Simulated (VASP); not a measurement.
# Rhodium: electronic free energy of the static lattice less the lowest against volume, fitted and tested on a withheld row

System: Rhodium, 1 Rh in the cell, space group Fm-3m. From the study “Rhodium: structure and properties in VASP”.

Method: r2SCAN with rVV10; plane waves and PAW (Rh_pv) (VASP 6.6.1). Settings shared by all rows: PAW datasets (Rh_pv), PAW release PBE 64, 12×12×12 k-mesh, ENCUT 400 eV, ISMEAR 1, SIGMA 0.2 eV. Spin-orbit coupling is left out; it would split some degenerate bands. All values are for a static lattice at zero temperature.

Each row is one run; the cell is scaled evenly and the fractional positions agree within 0.0002.

The table, with one value held back:

```tsv
volume (Å³/atom)	electronic free energy of the static lattice less the lowest (meV/atom)
12.782	57.59
13.054	25.86
13.326	7.25
13.598	0.00
13.87	3.05
14.142	14.84
14.414	?
```

**Question.** Fit the rows given and predict the electronic free energy of the static lattice less the lowest at volume = 14.414 Å³/atom.

**Law.** Energy against volume follows the Birch–Murnaghan form, which is a polynomial in the Eulerian strain: third order, a cubic in t = (V/13.598)^(−2/3) − 1. In symbols, E = c0 + c1 t + c2 t² + c3 t³, with electronic free energy of the static lattice less the lowest in meV/atom.

**Fit.** Least squares on 6 rows gives c0 = 0.057053, c1 = 141.433, c2 = 28211.3 and c3 = 20449.1.

```tsv
volume (Å³/atom)	t	computed	fit	computed − fit
12.782	0.042119	57.59	57.590	0.000
13.054	0.027593	25.86	25.868	-0.008
13.326	0.013562	7.25	7.215	0.035
13.598	0	0.00	0.057	-0.057
13.87	-0.013117	3.05	3.010	0.040
14.142	-0.025812	14.84	14.851	-0.011
```

The slope vanishes at t = -0.002514, so the minimum lies at V = 13.598 × (1 + t)^(−3/2) = 13.65 Å³/atom. There B = V d²E/dV² = (4/9)(1 + t)² (d²E/dt²) / V = 291 GPa.

**Prediction.** At volume = 14.414 Å³/atom, t = -0.038106, so the law predicts 34.502 meV/atom. The computed value is 34.62 meV/atom, 0.118 above the prediction. The row lies beyond the fitted rows, so this is an extrapolation. The miss is 3.6 times the rms residual of the fit, 0.032.

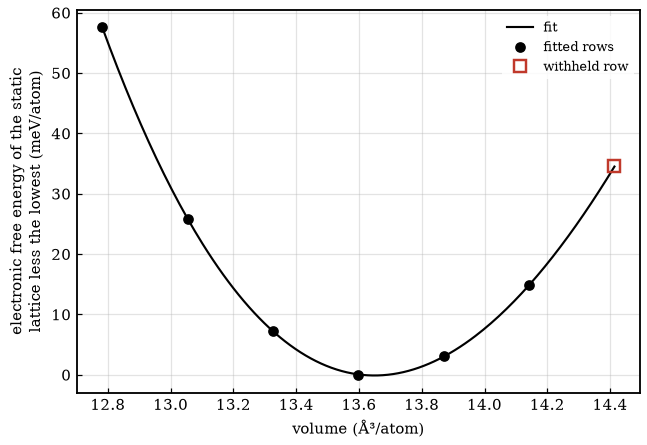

The rows, the fitted law and the withheld row.

Wall times in the study that this comes from, which may hold more runs than are used here (VASP, SCF, r2SCAN+rVV10, Rh, 1 atom, k-mesh 12×12×12, cutoff 400 eV): 7 runs, 19 to 22 s each, on 2 MPI ranks of Intel Xeon 6975P-C (Granite Rapids), shared host.

[Lines on the potential files, build, host, timing and source positions are cut from VASP's logs without a mark.]

[Logs are printed without paths, hosts, clocks, repeated set-up lines and the standing remarks that a program may print on its own settings, such as how far it seeks lower states.]

[Hosts, paths, dates, database ids (printed as entryN), source tags and the programs' standing remarks are cut or masked in the printed files.]

[A measured line is paired with the nearest computed mode of its activity, which favours agreement.]

[In band tables of VASP the shares of atoms and orbitals are scaled to a sum of 1 inside the atoms' spheres.]
